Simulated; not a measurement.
## Magnetic state of NiO from several starts

Does NiO prefer parallel or opposed moments?

Calculated with an electronic-structure code; PBEsol with U = 6 eV on Ni d; plane-wave spin-polarised DFT, collinear, PAW, self-consistent single point; PAW set soft_1.

**1. The structure**

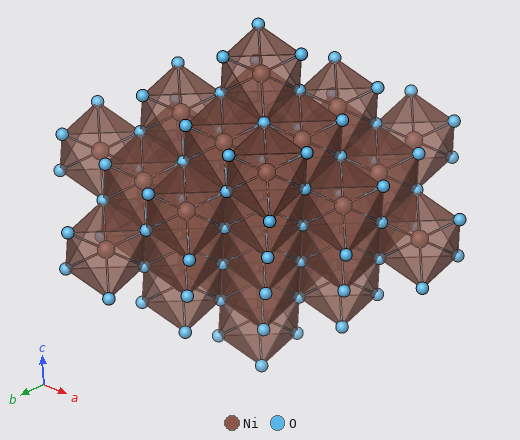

Start, viewed from a free direction; nickel brown, oxygen blue. 2×2×1 cells are drawn. This picture shows the conventional cell, with its axes. Some periodic images of atoms are drawn too.

**2. Order 1, typed as ferro +**

A self-consistent run from these starting moments shows which magnetic state they lead to.

All moments start parallel, the simplest order.

Contents of input.yaml:

```yaml
crystal:
  lattice:
    - [0.0, 2.0859016414, 2.0859016414]
    - [2.0859016414, 0.0, 2.0859016414]
    - [2.0859016414, 2.0859016414, 0.0]
  atoms:
    - { symbol: Ni, position: [0.0, 0.0, 0.0], spin: 2.0 }
    - { symbol: O, position: [0.5, 0.5, 0.5] }
magnetization:
  spin_polarized: true
kpoints:
  mp_grid: { grid: [12, 12, 12] }
hamiltonian:
  xc: pbesol
  hubbard:
    sites: [{ species: Ni, l: d, u_eff: 6.0 }]
    projectors: ortho-atomic
  pseudopotentials: { kind: paw, paw: { folder: soft_1 }, xc_functional: pbe }
scf:
  occupations: { method: fermi_dirac, width: 0.05 }
checkpoint:
  write: ground.run
  compress: false
  write_wavefunctions: false
  write_every: 100000
```

Run with:

```
dft run input.yaml --threads 4 --pin off --max-ram 8192MiB --backend cpu --events-out ev --progress --plain --runs-dir out
```

Numbers of over 12 decimals in the logs are rounded to 6 here.

Output:

```text
Engine: dft, x86_64-unknown-linux-gnu
Pseudopotentials: kind: paw
Pseudopotential: Ni, paw, valence charge 18, recommended cutoff 420 eV (normal), soft_1/Ni.paw
Pseudopotential: O, paw, valence charge 6, recommended cutoff 420 eV (normal), soft_1/O.paw
Functional definition: PBEsol
  exchange = pbesol_x
  correlation = pbesol_c
Crystal: 2 atoms, lattice volume = 18.151 Å³
Basis set: ecut = 420 eV, 339 PW (Γ)
Bands: 17, of which v1, the nominal top of the filled ones, is band 12 counted from 1 (11 counted from 0)
Symmetry: 48 space group operations
Space group: Fm-3m (ITA 225), of the structure as read, at distance tolerance 2.6e-5 Å
Magnetic group: BNS 225.116 (UNI 1618), of the structure as read, at distance tolerance 2.6e-5 Å
k-points: 72 of 1728
Non-local potential: Ni, projectors of the file, l = 0: 3, l = 1: 2, l = 2: 3, l = 3: 1
Non-local potential: O, projectors of the file, l = 0: 2, l = 1: 2, l = 2: 1
PAW form: soft (Blöchl's): semilocal exchange-correlation on the pseudo side does not see the compensation charge
PAW frozen core: Ni, regenerated for the run's functional, and the local potential with it (the file was generated under x = pbe(κ = 0.804, μ = 0.219515), c = pbe(β = 0.066725))
PAW frozen core: O, regenerated for the run's functional, and the local potential with it (the file was generated under x = pbe(κ = 0.804, μ = 0.219515), c = pbe(β = 0.066725))
PAW one-centre angular grid: Ni, 590 points (default); XC on 64 Gauss nodes
PAW one-centre angular grid: O, 110 points (default); XC on 64 Gauss nodes
Initial density: superposition of atomic densities (chi_scale 0.1, normalization cell, long waves kept (reshape's long-wave potential 0.00 eV rms))
Starting moments: Σ|m| = 2 μB on 1 of 2 sites
Initial wavefunctions: pseudopotential atomic-orbital guess
Functional: x = pbesol(κ = 0.804, μ = 0.123457), c = pbesol(β = 0.046)
SCF iter   1: F=—  HF=-6364.571806 eV  |F-HF|=—  |Δ(HF+E_count)|=         —  Δρ=4.04e-1 (↑1.11e-1 ↓4.04e-1)  dr2=3.24e1  dr2_m=5.09e0  M=0.558 μB ∫|m|=0.560 μB  β_m=0.30  ethr=3.10e-3  ⟨swp⟩=3.9  Hψ=10085  notcnv=0
preconditioner: auto → none  [metal: Δε(μ)=0.003 eV  Ē_g=16.441 eV  σ=0.050 eV  W_gap=0.01  n_scr=8 (ndim 8)  ℏωp=34.9 eV  f_vac=0.000  D(μ)=1.67/eV (n_scr^D=14)  sad-step TF]
SCF iter   2: F=—  HF=-6361.161243 eV  |F-HF|=—  |Δ(HF+E_count)|=    3.41e0  Δρ=6.45e-2 (↑5.57e-2 ↓6.45e-2)  dr2=4.50e-1  dr2_m=1.78e-1  M=1.597 μB ∫|m|=1.598 μB  β_m=0.30  ethr=3.10e-3  ⟨swp⟩=3.2  Hψ=6793  notcnv=0  defer=29
SCF iter   3: F=—  HF=-6361.656674 eV  |F-HF|=—  |Δ(HF+E_count)|=   4.95e-1  Δρ=5.97e-2 (↑3.65e-2 ↓5.97e-2)  dr2=2.53e-1  dr2_m=1.96e-1  M=1.792 μB ∫|m|=1.795 μB  β_m=1.00  ethr=1.87e-3  ⟨swp⟩=2.8  Hψ=5622  notcnv=0  defer=39
SCF iter   4: F=—  HF=-6362.201113 eV  |F-HF|=—  |Δ(HF+E_count)|=   5.44e-1  Δρ=2.13e-2 (↑1.55e-2 ↓2.13e-2)  dr2=1.21e-2  dr2_m=4.42e-2  M=1.947 μB ∫|m|=1.954 μB  β_m=1.00  ethr=1.05e-3  ⟨swp⟩=2.7  Hψ=6018  notcnv=0  defer=42
SCF iter   5: F=—  HF=-6362.569957 eV  |F-HF|=—  |Δ(HF+E_count)|=   3.69e-1  Δρ=2.73e-2 (↑7.21e-3 ↓2.73e-2)  dr2=1.29e-1  dr2_m=2.23e-2  M=2.000 μB ∫|m|=2.010 μB  β_m=1.00  ethr=5.02e-5  ⟨swp⟩=2.3  Hψ=5305  notcnv=0  defer=51
SCF iter   6: F=—  HF=-6362.803208 eV  |F-HF|=—  |Δ(HF+E_count)|=   2.33e-1  Δρ=4.78e-3 (↑4.13e-3 ↓4.78e-3)  dr2=1.16e-2  dr2_m=2.57e-5  M=2.000 μB ∫|m|=2.009 μB  β_m=0.30  ethr=5.02e-5  ⟨swp⟩=3.0  Hψ=5287  notcnv=0  defer=52
SCF iter   7: F=—  HF=-6362.947336 eV  |F-HF|=—  |Δ(HF+E_count)|=   1.44e-1  Δρ=8.17e-3 (↑8.17e-3 ↓3.09e-3)  dr2=1.60e-2  dr2_m=1.14e-3  M=2.000 μB ∫|m|=2.010 μB  β_m=1.00  ethr=4.84e-5  ⟨swp⟩=2.0  Hψ=5380  notcnv=0  defer=66
SCF iter   8: F=—  HF=-6363.027618 eV  |F-HF|=—  |Δ(HF+E_count)|=   8.03e-2  Δρ=4.91e-3 (↑3.63e-3 ↓4.91e-3)  dr2=1.01e-3  dr2_m=2.83e-3  M=2.000 μB ∫|m|=2.011 μB  β_m=1.00  ethr=4.84e-5  ⟨swp⟩=2.0  Hψ=3029  notcnv=0  defer=67
SCF iter   9: F=—  HF=-6363.075394 eV  |F-HF|=—  |Δ(HF+E_count)|=   4.78e-2  Δρ=3.92e-3 (↑1.05e-3 ↓3.92e-3)  dr2=2.32e-3  dr2_m=8.28e-4  M=2.000 μB ∫|m|=2.010 μB  β_m=1.00  ethr=4.22e-6  ⟨swp⟩=2.2  Hψ=3672  notcnv=0  defer=67
SCF iter  10: F=—  HF=-6363.104336 eV  |F-HF|=—  |Δ(HF+E_count)|=   2.89e-2  Δρ=3.48e-3 (↑3.48e-3 ↓2.75e-3)  dr2=4.90e-3  dr2_m=2.55e-5  M=2.000 μB ∫|m|=2.010 μB  β_m=1.00  ethr=4.22e-6  ⟨swp⟩=2.0  Hψ=4789  notcnv=0  defer=67
[...]
SCF iter  15: F=—  HF=-6363.140563 eV  |F-HF|=—  |Δ(HF+E_count)|=   2.02e-3  Δρ=9.35e-4 (↑1.12e-4 ↓9.35e-4)  dr2=1.09e-4  dr2_m=4.44e-5  M=2.000 μB ∫|m|=2.010 μB  β_m=0.30  ethr=1.63e-7  ⟨swp⟩=2.4  Hψ=4064  notcnv=0  defer=74
Mixer restart at iter 15: flushing history
spin-set hold released at iteration 15 (site moments' squared step at or under half its running peak, from the soft ceiling on): the magnetisation degrees of freedom join the quasi-Newton model from the next iteration; the mixer history was flushed
SCF iter  16: F=—  HF=-6363.141922 eV  |F-HF|=—  |Δ(HF+E_count)|=   1.36e-3  Δρ=8.54e-4 (↑4.51e-4 ↓8.54e-4)  dr2=3.91e-5  dr2_m=6.85e-5  M=2.000 μB ∫|m|=2.010 μB  β_m=0.65  ethr=1.63e-7  ⟨swp⟩=2.1  Hψ=4039  notcnv=0  defer=74
SCF iter  17: F=—  HF=-6363.143774 eV  |F-HF|=—  |Δ(HF+E_count)|=   1.85e-3  Δρ=1.42e-3 (↑1.47e-4 ↓1.42e-3)  dr2=3.18e-4  dr2_m=7.20e-5  M=2.000 μB ∫|m|=2.010 μB  β_m=0.62  ethr=1.63e-7  ⟨swp⟩=2.0  Hψ=4183  notcnv=0  defer=74
SCF iter  18: F=—  HF=-6363.143723 eV  |F-HF|=—  |Δ(HF+E_count)|=   5.16e-5  Δρ=6.24e-4 (↑6.24e-4 ↓1.60e-4)  dr2=6.78e-5  dr2_m=9.86e-6  M=2.000 μB ∫|m|=2.009 μB  β_m=0.61  ethr=1.63e-7  ⟨swp⟩=2.0  Hψ=4280  notcnv=0  defer=71
SCF iter  19: F=—  HF=-6363.143716 eV  |F-HF|=—  |Δ(HF+E_count)|=   6.53e-6  Δρ=2.16e-4 (↑2.16e-4 ↓5.33e-5)  dr2=5.97e-6  dr2_m=1.74e-6  M=2.000 μB ∫|m|=2.009 μB  β_m=0.80  ethr=1.63e-7  ⟨swp⟩=2.3  Hψ=3384  notcnv=0  defer=70
SCF iter  20: F=—  HF=-6363.143716 eV  |F-HF|=—  |Δ(HF+E_count)|=   2.04e-7  Δρ=5.85e-5 (↑5.85e-5 ↓2.42e-5)  dr2=7.36e-7  dr2_m=7.44e-8  M=2.000 μB ∫|m|=2.009 μB  β_m=0.62  ethr=2.49e-8  ⟨swp⟩=2.5  Hψ=3894  notcnv=0  defer=70
SCF iter  21: F=-6363.143716 eV  HF=-6363.143716 eV  |F-HF|=3.65e-9  |Δ(HF+E_count)|=   1.90e-7  Δρ=9.74e-6 (↑9.74e-6 ↓6.51e-6)  dr2=1.18e-9  dr2_m=1.09e-8  M=2.000 μB ∫|m|=2.009 μB  ethr=4.17e-10  ⟨swp⟩=1.1  Hψ=6557  notcnv=0
SCF 1 converged in 21 iterations: F = -6363.143716 eV  dr2 = 1.18e-9
  greatest PAW one-centre occupation: 1.002 electrons in one spin orbital (limit 2), on the Ni atom at site 0 (counted from 0), in its partial waves of l = 1
Symmetry: 8 space group operations
k-points: 242 of 1728
Initial density: read from a saved state, or passed on in memory by an earlier SCF of this step, an earlier step, the calling program or the single point that the run made first
Starting moments: Σ|m| = 2 μB on 1 of 2 sites; this step starts from the density that it was given
Initial wavefunctions: those read from a saved state, or passed on in memory by an earlier step or the calling program
iter 1 solved again at ethr=4.97e-12 eV; its pass at ethr=4.17e-6 eV (dr2=1.19e-9 eV) is discarded
SCF iter   1: F=—  HF=-6363.143716 eV  |F-HF|=—  |Δ(HF+E_count)|=         —  Δρ=9.75e-6 (↑9.75e-6 ↓6.49e-6)  dr2=1.19e-9  dr2_m=1.09e-8  M=2.000 μB ∫|m|=2.009 μB  ethr=4.97e-12  ⟨swp⟩=1.1  Hψ=48225  notcnv=0
preconditioner: auto → none  [insulator: Δε(μ)=1.716 eV  Ē_g=16.309 eV  σ=0.050 eV  W_gap=1.00  n_scr=8 (ndim 8)  ℏωp=34.9 eV  f_vac=0.000  D(μ)=0.00/eV (n_scr^D=0)  ε∞_Penn≈5.6]
an SCF along what the orbitals of the run's state read of its open shells (or to have them read: on a GPU, or by another smearing), with 40 of the crystal's symmetry operations given up (242 k-points in place of 72), reached no lower state that the run goes on to. This is no proof of a minimum
SCF converged after 21 iterations
Magnetization: 2.0000 μB (13.0000 up, 11.0000 down)
Absolute magnetization: 2.0044 μB (∫|ρ↑−ρ↓|, with the PAW one-centre terms)
Spin contamination: 0.0016 ħ² per cell (⟨S²⟩ above its minimum at these occupations)
Per-site moments (μB) at R_I (Å): [(1.704557, 0.860434), (0.221737, 0.860434)]
Free energy (F): -6363.143716 eV
Harris-Foulkes:  -6363.143716 eV  (|F-HF|=3.65e-9)
Internal energy: -6363.143716 eV  (E = F + TS)
E sigma→0 (E₀):  -6363.143716 eV
Fermi energy:    14.496862 eV
--- Per-component energies (eV) ---
  E_band       = -360.133507
  E_kinetic    = 498.894322
  E_local      = -3276.492491  (includes V_loc(G=0)·N_el)
  E_nonlocal   = -56.771514
  E_hartree    = 1683.601000
  E_xc         = -180.273274
  E_vxc        = -232.689302  (∫ρ·V_xc dr)
  E_hubbard    = 0.860681  (on-site DFT+U / exact-exchange correction)
  E_vhub       = -23.182584  (the Hubbard potential's part of the band-sum identity)
  E_paw        = -1778.397914  (= ΣΔE_a)
  E_vpaw       = -637.096606  (= ΣTr[D̂ρ^β])
  E_aug_tail   = 0.001808  (compensation charges beyond the density's cutoff)
  E_ewald      = -3254.798910
  E_core_change = 0.232577  (= ΣΔE_core)
  E_smearing   = -0.000000  (= −TS)
  E_closure    = 0.000000  (closes the sum)
  Σ components = -6363.143716   (vs F -6363.143716, Δ=0.00e0)
Occupation matrices written to <dir>
```

Run time: 4.2 s. Hardware: 4 threads of Intel Xeon Platinum 8488C (Sapphire Rapids), shared host; peak memory 0.61 GiB.

Site moment by atom:

| atom | site moment (μB) |
| --- | --- |
| Ni1 | 1.70 |
| O2 | 0.22 |

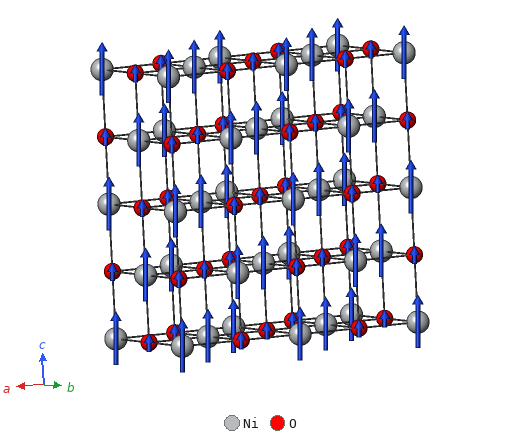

Site moment as arrows, the longest 1.70 μB. Up and down stand for the sign. Arrows give size and sign along the axis of quantisation, drawn up and down the page. Each arrow also spans its atom, so small moments look longer than they are. 2×1×2 conventional cells are drawn. Some periodic images of atoms are drawn too.

The run ends ferromagnetic, with moments up to 1.70 μB.

**3. Start 2: antiferro q=(0,1/2,1/2) +−**

Wavevectors q are in fractions of the reciprocal vectors of the first cell as typed.

Now an order with opposed moments, at the same cutoff and smearing.

To compare like with like, the orbital state of the lowest run so far is carried over.

This order needs a doubled cell of 4 atoms.

Contents of input.yaml:

```yaml
crystal:
  lattice:
    - [0.0, 2.0859016414, 2.0859016414]
    - [4.1718032828, 0.0, 4.1718032828]
    - [4.1718032828, 2.0859016414, 2.0859016414]
  atoms:
    - { symbol: Ni, position: [0.0, 0.0, 0.0], spin: 2.0 }
    - { symbol: Ni, position: [0.0, 0.5, 0.0], spin: -2.0 }
    - { symbol: O, position: [0.5, 0.0, 0.5] }
    - { symbol: O, position: [0.5, 0.5, 0.5] }
magnetization:
  spin_polarized: true
kpoints:
  mp_grid: { grid: [12, 6, 12] }
hamiltonian:
  xc: pbesol
  hubbard:
    occupation_matrices:
      a0_more:
        matrix:
          - [0.9978, 0.0, 0.0, 0.0, 0.0]
          - [0.0, 0.998, 0.0, 0.0, 0.0]
          - [0.0, 0.0, 0.998, 0.0, 0.0]
          - [0.0, 0.0, 0.0, 0.9978, 0.0]
          - [0.0, 0.0, 0.0, 0.0, 0.998]
      a0_less:
        matrix:
          - [0.1598, 0.0, 0.0, 0.0, 0.0]
          - [0.0, 0.9967, 0.0, 0.0, 0.0]
          - [0.0, 0.0, 0.9967, 0.0, 0.0]
          - [0.0, 0.0, 0.0, 0.1598, 0.0]
          - [0.0, 0.0, 0.0, 0.0, 0.9967]
    sites:
      - { site: 0, l: d, u_eff: 6.0, starting_ns: [{ spin: up, occupation_matrix: a0_more }, { spin: down, occupation_matrix: a0_less }] }
      - { site: 1, l: d, u_eff: 6.0, starting_ns: [{ spin: up, occupation_matrix: a0_less }, { spin: down, occupation_matrix: a0_more }] }
    projectors: ortho-atomic
  pseudopotentials: { kind: paw, paw: { folder: soft_1 }, xc_functional: pbe }
scf:
  occupations: { method: fermi_dirac, width: 0.05 }
  lower_state_search: "off"
checkpoint:
  write: ground.run
  compress: false
  write_wavefunctions: false
  write_every: 100000
output:
  write_density: true
  write_potential: true
  elf: true
  volumetric_format: npy
```

Output:

```text
basis.fft_grid_basis auto: the FFT boxes are laid along the combinations [[1, 0, 0], [-1, 1, 0], [0, -1, 1]] of the cell's own vectors, 2.950, 5.109 and 2.950 Å long. The dense box has 20×36×20 points. Along the cell's own vectors, as sized, it would have 20×40×36, 2.00 times as many. basis.fft_grid_basis: typed keeps the cell's own vectors: state it where this run's energies or levels are differenced outside the eng [...]
[...]
Crystal: 4 atoms, lattice volume = 36.303 Å³
Basis set: ecut = 420 eV, 681 PW (Γ), FFT grids on a1, −a1+a2, −a2+a3
Bands: 32, of which v1, the nominal top of the filled ones, is band 24 counted from 1 (23 counted from 0)
Symmetry: 16 space group operations
[...]
k-points: 100 of 864
[...]
Starting moments: Σ|m| = 4 μB on 2 of 4 sites
Starting magnetic order: antiferromagnet; a translation exchanges its spin sublattices: spin-degenerate at every k-point
[...]
SCF iter   1: F=—  HF=-12728.212652 eV  |F-HF|=—  |Δ(HF+E_count)|=         —  Δρ=1.87e-1 (↑1.87e-1 ↓1.87e-1)  dr2=2.81e1  dr2_m=3.05e0  M=0.000 μB ∫|m|=2.203 μB  β_m=0.30  ethr=3.10e-3  ⟨swp⟩=4.8  Hψ=11269  notcnv=0  defer=25
[...]
spin=Collinear: Kerker preconditioning applied to the charge; magnetization (m = ρ↑ − ρ↓) channel mixes plain (no charge-response kernel on spin).
SCF iter   2: F=—  HF=-12725.550768 eV  |F-HF|=—  |Δ(HF+E_count)|=    2.66e0  Δρ=6.27e-2 (↑6.27e-2 ↓6.27e-2)  dr2=7.92e-1  dr2_m=6.41e-1  M=0.000 μB ∫|m|=3.768 μB  β_m=1.00  ethr=3.10e-3  ⟨swp⟩=3.6  Hψ=7593  notcnv=0  defer=200
[...]
SCF iter   4: F=—  HF=-12725.964015 eV  |F-HF|=—  |Δ(HF+E_count)|=   3.23e-1  Δρ=8.47e-3 (↑8.47e-3 ↓8.47e-3)  dr2=3.09e-2  dr2_m=2.69e-4  M=0.000 μB ∫|m|=3.773 μB  β_m=0.30  ethr=4.82e-4  ⟨swp⟩=3.0  Hψ=6433  notcnv=0  defer=233
[...]
spin-set hold released at iteration 4 (site moments contracting): the magnetisation degrees of freedom join the quasi-Newton model from the next iteration; the mixer history was flushed
SCF iter   5: F=—  HF=-12726.106018 eV  |F-HF|=—  |Δ(HF+E_count)|=   1.42e-1  Δρ=6.87e-3 (↑6.87e-3 ↓6.87e-3)  dr2=1.93e-2  dr2_m=9.42e-4  M=0.000 μB ∫|m|=3.790 μB  β_m=0.56  ethr=6.44e-5  ⟨swp⟩=2.5  Hψ=5311  notcnv=0  defer=235
[...]
SCF iter  11: F=-12726.260795 eV  HF=-12726.260795 eV  |F-HF|=4.80e-10  |Δ(HF+E_count)|=   9.66e-8  Δρ=1.64e-6 (↑1.64e-6 ↓1.64e-6)  dr2=2.11e-10  dr2_m=8.30e-10  M=0.000 μB ∫|m|=3.796 μB  ethr=2.08e-10  ⟨swp⟩=8.0  Hψ=11563  notcnv=0
SCF 1 converged in 11 iterations: F = -12726.260795 eV  dr2 = 2.11e-10
[...]
SCF converged after 11 iterations
Magnetization: 0.0000 μB (24.0000 up, 24.0000 down)
Absolute magnetization: 3.7986 μB (∫|ρ↑−ρ↓|, with the PAW one-centre terms)
[...]
Per-site moments (μB) at R_I (Å): [(1.713541, 0.860434), (-1.713541, 0.860434), (-0.075396, 0.860434), (0.075396, 0.860434)]
Free energy (F): -12726.260795 eV
[...]
Internal energy: -12726.260795 eV  (E = F + TS)
E sigma→0 (E₀):  -12726.260795 eV
Fermi energy:    14.639290 eV
[...]
--- Specified on-site occupations, and those of the state reported ---
  electrons in the specified blocks: 16.5986 specified, 16.5868 found
  site 0 (l=d) ↓: largest change of an orbital's occupation 0.0051; electrons 3.3097 specified, 3.3024 found; spectral distance 0.0059
  site 1 (l=d) ↑: largest change of an orbital's occupation 0.0051; electrons 3.3097 specified, 3.3024 found; spectral distance 0.0059
[...]
--- Band table (eV; the first three rows and the last of 200) ---
  k-point 0 ↑: bands = [... 20 lower, 10.4539, 11.8969, 11.9070, 11.9070, 15.5426, 15.7820, 15.8992, 20.3231, ... 4 higher]
  k-point 1 ↑: bands = [... 20 lower, 10.6636, 11.4941, 11.9246, 11.9478, 15.6951, 15.8949, 16.4490, 20.6170, ... 4 higher]
  k-point 2 ↑: bands = [... 20 lower, 10.8896, 10.9230, 12.1225, 12.1233, 16.0927, 16.1976, 17.5805, 21.3226, ... 4 higher]
  k-point 99 ↓: bands = [... 20 lower, 10.2741, 10.7149, 10.7149, 11.5151, 16.0625, 16.5888, 22.5933, 23.1588, ... 4 higher]
Occupation matrices written to <dir>
```

It took 3.5 s on 4 threads; peak memory 0.56 GiB; 12 s of CPU time.

Site moment by atom:

| atom | site moment (μB) |
| --- | --- |
| Ni1 | 1.71 |
| Ni2 | -1.71 |
| O3 | -0.08 |
| O4 | 0.08 |

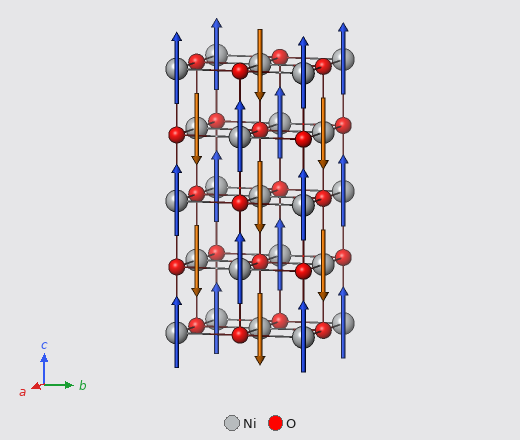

Site moment as arrows, the longest 1.71 μB. Up and down stand for the sign. Arrows give size and sign along the axis of quantisation, drawn up and down the page. The two directions have two colours. 1×1×2 conventional cells are drawn. Some periodic images of atoms are drawn too.

The run ends antiferromagnetic, with moments up to 1.71 μB, 6.66 meV an atom above the first run in free energy.

**4. Order 3, typed as antiferro q=(0,0,1/2) +−**

A self-consistent run from these starting moments shows which magnetic state they lead to.

The shells start from the occupation matrices of the lowest run so far, in the hope that the orders share one orbital state.

This order needs a doubled cell of 4 atoms.

This run holds the same structure in another cell (b 5.900 → 2.950 Å, c 5.109 → 5.900 Å, α 30.0 → 60.0°, β 54.7 → 60.0°).

input.yaml, the sections that differ from step 3:

```yaml
crystal:
  lattice:
    - [0.0, 2.0859016414, 2.0859016414]
    - [2.0859016414, 0.0, 2.0859016414]
    - [4.1718032828, 4.1718032828, 0.0]
  atoms:
    - { symbol: Ni, position: [0.0, 0.0, 0.0], spin: 2.0 }
    - { symbol: Ni, position: [0.0, 0.0, 0.5], spin: -2.0 }
    - { symbol: O, position: [0.5, 0.5, 0.25] }
    - { symbol: O, position: [0.5, 0.5, 0.75] }
kpoints:
  mp_grid: { grid: [12, 12, 6] }
# magnetization, hamiltonian, scf, checkpoint: as in step 3
# output: removed
```

Output:

```text
[...]
Crystal: 4 atoms, lattice volume = 36.303 Å³
Basis set: ecut = 420 eV, 683 PW (Γ)
Bands: 32, of which v1, the nominal top of the filled ones, is band 24 counted from 1 (23 counted from 0)
Symmetry: 12 space group operations
[...]
k-points: 98 of 864
[...]
Starting moments: Σ|m| = 4 μB on 2 of 4 sites
[...]
Free energy (F): -12726.523969 eV
[...]
Internal energy: -12726.523969 eV  (E = F + TS)
E sigma→0 (E₀):  -12726.523969 eV
Fermi energy:    14.361949 eV
[...]
--- Specified on-site occupations, and those of the state reported ---
  electrons in the specified blocks: 16.5986 specified, 16.6873 found
[...]
Occupation matrices written to <dir>
[key lines of the parts left out:]
SCF converged after 11 iterations
Magnetization: 0.0000 μB (24.0000 up, 24.0000 down)
```

Wall time 2.8 s (4 threads); peak memory 0.54 GiB; 9.1 s of CPU time.

Site moment by atom:

| atom | site moment (μB) |
| --- | --- |
| Ni1 | 1.64 |
| Ni2 | -1.64 |
| O3 | 0.00 |
| O4 | 0.00 |

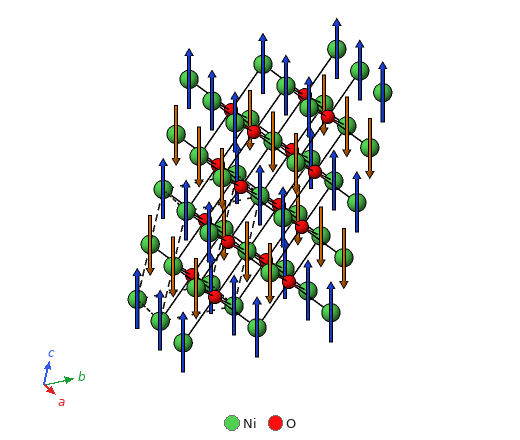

Site moment as arrows, the longest 1.64 μB. Up and down stand for the sign. Arrows give size and sign along the axis of quantisation, drawn up and down the page. The two directions have two colours. Bonds to atoms that aren't drawn are left out. 2×2×2 cells are drawn. Some periodic images of atoms are drawn too.

The run ends antiferromagnetic, with moments up to 1.64 μB, 59.1 meV an atom below the first run in free energy.

(Part 1 of 2 ends here.)

[Logs and program files are shortened in this print: banners, set-up blocks, solver, clock and traceback lines can be left out without a mark of their own.]

[Logs are printed without paths, hosts, clocks, repeated set-up lines and the standing remarks that a program may print on its own settings, such as how far it seeks lower states.]

[Hosts, paths, dates, database ids (printed as entryN), source tags and the programs' standing remarks are cut or masked in the printed files.]

[Where a cell is said to come from a database of computed structures, the database is the Materials Project.]
